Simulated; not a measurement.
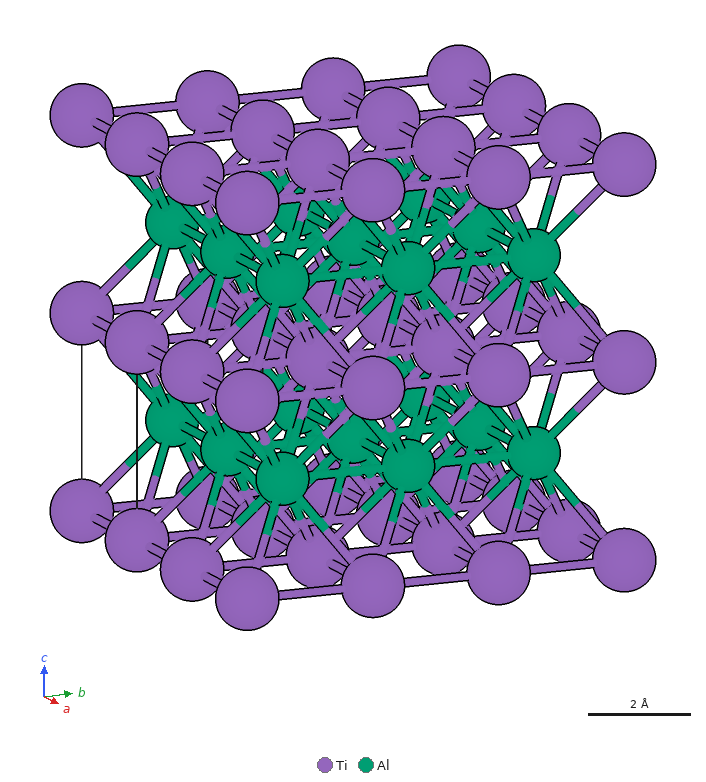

The structure (ball-and-stick view of the cell of the calculation, repeated 3 × 3 × 2, seen slightly off an axis).

## Single-point calculation, with input and output: TiAl

TiAl (P4/mmm, 2 atoms in the cell), computed with DFT PBEsol, scalar-relativistic, plane waves, PAW, no spin polarisation.

The structure derives from an entry of the Crystallography Open Database.

## Input file
```yaml
crystal:
  lattice:
    - [2.6902, 0.0, 0.0]
    - [0.0, 2.6902, 0.0]
    - [0.0, 0.0, 3.9882]
  atoms:
    - { symbol: Ti, position: [0.0, 0.0, 0.0] }
    - { symbol: Al, position: [0.5, 0.5, 0.5] }
basis:
  ecutwfc: 520.0
kpoints:
  mp_grid: { grid: [16, 16, 12] }
hamiltonian:
  xc: pbesol
scf:
  occupations: { method: gaussian, width: 0.15 }
output:
  forces: true
  stress: true
  eigenvalues: true
  write_density: true
  write_potential: true
  elf: true
  volumetric_format: npy
```

Run on 1 thread of Intel Xeon (Granite Rapids), 32 GiB of memory available, shared host.

Run as:
```bash
dft run input.yaml --threads 1 --pin off --max-ram 2048MiB --backend cpu --events-out ev --progress --plain --runs-dir out
```

## Output
```
Engine: dft, x86_64-unknown-linux-gnu
Pseudopotentials: kind: paw
Pseudopotential: Ti, paw, valence charge 12, recommended cutoff 420 eV (normal), Ti.paw
Pseudopotential: Al, paw, valence charge 3, recommended cutoff 420 eV (normal), Al.paw
Functional definition: PBEsol
  exchange = pbesol_x
  correlation = pbesol_c
Crystal: 2 atoms, lattice volume = 28.863 Å³
Basis set: ecut = 520 eV, 767 PW (Γ), exchange–correlation on 48×48×60 points (8 copies of the dense FFT grid, shifted against one another)
Bands: 12, of which v1, the nominal top of the filled ones, is band 8 counted from 1 (7 counted from 0)
Symmetry: 16 space group operations
Space group: P4/mmm (ITA 123), of the structure as read, at distance tolerance 3.1e-5 Å
k-points: 315 of 3072
Non-local potential: Ti, projectors of the file, l = 0: 3, l = 1: 2, l = 2: 3, l = 3: 1
Non-local potential: Al, projectors of the file, l = 0: 2, l = 1: 2, l = 2: 1
PAW form: soft (Blöchl's): semilocal exchange-correlation on the pseudo side does not see the compensation charge
PAW frozen core: Ti, regenerated for the run's functional, and the local potential with it (the file was generated under x = pbe(κ = 0.804, μ = 0.2195149727645171), c = pbe(β = 0.06672455060314922))
PAW frozen core: Al, regenerated for the run's functional, and the local potential with it (the file was generated under x = pbe(κ = 0.804, μ = 0.2195149727645171), c = pbe(β = 0.06672455060314922))
PAW one-centre angular grid: Ti, 590 points (default); XC on 64 Gauss nodes
PAW one-centre angular grid: Al, 110 points (default); XC on 64 Gauss nodes
Initial density: superposition of atomic densities (neutral atoms: chi_scale 0, normalization atom), corrected by the library's trained network
Initial wavefunctions: pseudopotential atomic-orbital guess
Functional: x = pbesol(κ = 0.804, μ = 0.12345679012345678), c = pbesol(β = 0.046)
SCF iter   1: F=—  HF=-2999.177074 eV  |F-HF|=—  |Δ(HF+E_count)|=         —  Δρ=5.33e-3  dr2=8.23e-3  ethr=1.77e-3  ⟨swp⟩=4.9  Hψ=18828  notcnv=0
preconditioner: auto → none  [metal: Δε(μ)=0.005 eV  Ē_g=5.835 eV  σ=0.150 eV  W_gap=0.02  n_scr=6 (ndim 8)  ℏωp=18.3 eV  f_vac=0.000  D(μ)=1.70/eV (n_scr^D=16)  sad-step TF]
SCF iter   2: F=—  HF=-2999.175334 eV  |F-HF|=—  |Δ(HF+E_count)|=   1.74e-3  Δρ=2.89e-3  dr2=4.21e-3  ethr=5.49e-5  ⟨swp⟩=1.0  Hψ=6300  notcnv=0
SCF iter   3: F=—  HF=-2999.174368 eV  |F-HF|=—  |Δ(HF+E_count)|=   9.66e-4  Δρ=4.83e-4  dr2=7.36e-5  ethr=2.81e-5  ⟨swp⟩=2.3  Hψ=4735  notcnv=0
SCF iter   4: F=—  HF=-2999.174335 eV  |F-HF|=—  |Δ(HF+E_count)|=   3.31e-5  Δρ=1.16e-4  dr2=4.44e-6  ethr=4.91e-7  ⟨swp⟩=2.0  Hψ=4853  notcnv=0
iter 5 did not close the SCF: its close was put off for the readings that it lacked (scf_convergence_deferred on its scf_iter line)
SCF iter   5: F=-2999.174335 eV  HF=-2999.174335 eV  |F-HF|=2.10e-8  |Δ(HF+E_count)|=   2.98e-7  Δρ=2.06e-5  dr2=9.13e-8  ethr=2.96e-8  ⟨swp⟩=1.4  Hψ=4013  notcnv=0
SCF iter   6: F=-2999.174335 eV  HF=-2999.174335 eV  |F-HF|=1.17e-10  |Δ(HF+E_count)|=   1.95e-8  Δρ=1.88e-6  dr2=5.61e-10  ethr=6.09e-10  ⟨swp⟩=5.3  Hψ=18131  notcnv=0
SCF 1 converged in 6 iterations: F = -2999.174335 eV  dr2 = 5.61e-10
  greatest PAW one-centre occupation: 0.999 electrons in one spin orbital (limit 2), on the Ti atom at site 0 (counted from 0), in its partial waves of l = 0
SCF converged after 6 iterations
Free energy (F): -2999.174335 eV
Harris-Foulkes:  -2999.174335 eV  (|F-HF|=1.17e-10)
Internal energy: -2999.155013 eV  (E = F + TS)
E sigma→0 (E₀):  -2999.164674 eV
Entropy (-TS):   -0.019322 eV (-9.661 meV/atom)
Fermi energy:    12.476769 eV
--- Per-component energies (eV) ---
  E_band       = -139.946927
  E_kinetic    = 301.504880
  E_local      = -1029.407113  (includes V_loc(G=0)·N_el)
  E_nonlocal   = 21.213122
  E_hartree    = 448.208762
  E_xc         = -138.498935
  E_vxc        = -153.783047  (∫ρ·V_xc dr)
  E_paw        = -1478.588212  (= ΣΔE_a)
  E_vpaw       = -175.891953  (= ΣTr[D̂ρ^β])
  E_aug_tail   = 0.000060  (compensation charges beyond the density's cutoff)
  E_ewald      = -1123.746101
  E_core_change = 0.158523  (= ΣΔE_core)
  E_smearing   = -0.019322  (= −TS)
  E_closure    = 0.000000  (closes the sum)
  Σ components = -2999.174335   (vs F -2999.174335, Δ=0.00e0)
--- Forces (eV/Å), atoms counted from 1 ---
  atom   1  Ti     0.00000000     0.00000000     0.00000000
  atom   2  Al     0.00000000    -0.00000000     0.00000000
  max |Σ_I F_I| component: 1.97e-31 eV/Å
--- Stress (GPa, compression-positive) ---
       13.562488       0.000000       0.000000
        0.000000      13.562488       0.000000
        0.000000       0.000000      10.978518
  P = ⅓ Tr σ = 12.7012 GPa (127.012 kbar)
--- Band table (eV; the first three rows and the last of 315) ---
  k-point 0: bands = ["-43.6195", "-20.1430", "-19.5690", "-19.5690", "2.8940", "10.2929", "11.4585", "11.9797", "15.0346", "15.0346", "16.3851", "19.2434"]
  k-point 1: bands = ["-43.6194", "-20.1448", "-19.5689", "-19.5689", "2.9627", "10.0130", "11.4695", "12.1204", "15.0089", "15.0089", "16.3859", "19.4284"]
  k-point 2: bands = ["-43.6192", "-20.1497", "-19.5688", "-19.5688", "3.1639", "9.3719", "11.5000", "12.3827", "14.9409", "14.9409", "16.3884", "19.9268"]
  k-point 314: bands = ["-43.4153", "-20.2057", "-20.2057", "-19.9709", "9.5505", "10.0274", "10.0274", "14.9113", "15.0770", "15.1948", "17.2701", "17.2701"]
```

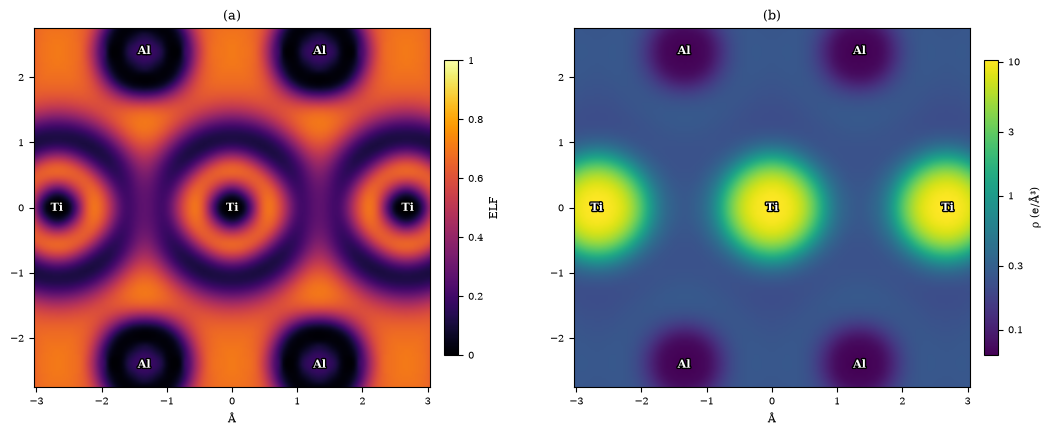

(a) electron localisation function; (b) valence electron density on the (011̄) plane of the conventional cell. The plane passes through Ti and Al nuclei. Al–Al (2.69 Å): ρ is about 0.26 e/Å³ halfway; the ELF peaks at about 0.70 between the atoms. Ti–Ti (2.69 Å): the density is about 0.27 e/Å³ at the midpoint; the ELF is about 0.25 at the midpoint (no shared electron pair). Away from the nuclei the density in this plane falls to 0.21 e/Å³ at its lowest. The strong features right at Ti lie inside the PAW spheres (semicore, d or f shells) and say nothing about bonding. Core electrons are frozen (PAW), so the fields are smoothed inside the atomic spheres.

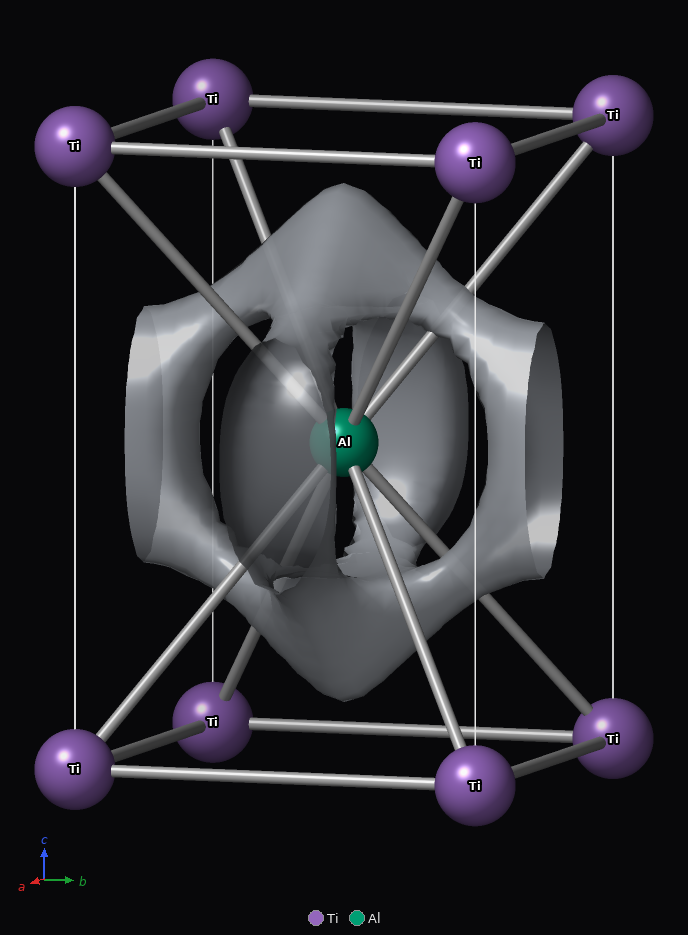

Isosurface of the ELF at 0.65 (grey), seen slightly off an axis. Only the valence region is drawn (cores and ρ < 0.01 e/Å³ removed). Sticks mark near contacts. The outline is the cell set on symmetry axes. Along the contacts the grid gives the following. Al–Al (2.69 Å): the ELF peaks at about 0.70 between the atoms. Ti–Ti (2.69 Å): the ELF is about 0.25 at the midpoint; no localised pair between them.

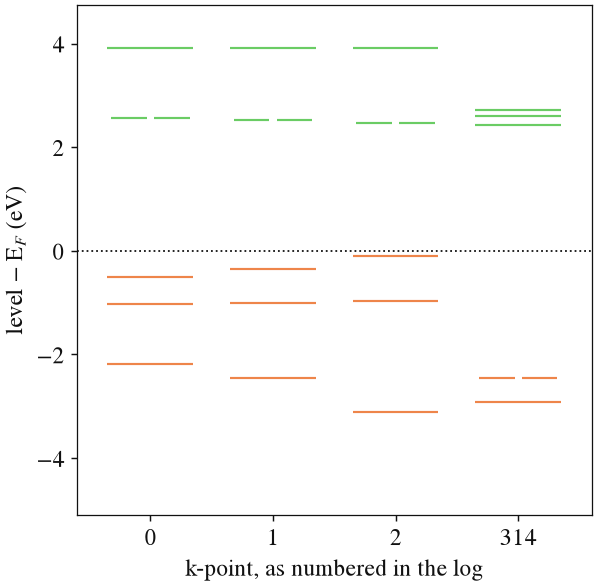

Kohn–Sham levels near the Fermi level (dotted) at the few k-points that the log prints; levels within 0.02 eV of each other stand side by side. The system is metallic on the full mesh.

## Results in brief

```tsv
quantity	value
outcome	converged
space group (tolerance 0.01 Å)	P4/mmm (123)
electrons treated	15
free energy	−2999.1743 eV
Fermi energy	12.477 eV
gap on the k-point mesh	none (metallic)
pressure	12.70 GPa
largest force (length of the vector)	under 0.001 eV/Å
wall time	4.6 s
peak memory	0.47 GiB
```

## Notes

The cell is under a pressure of 12.7 GPa at this level, so it is not at its equilibrium volume.
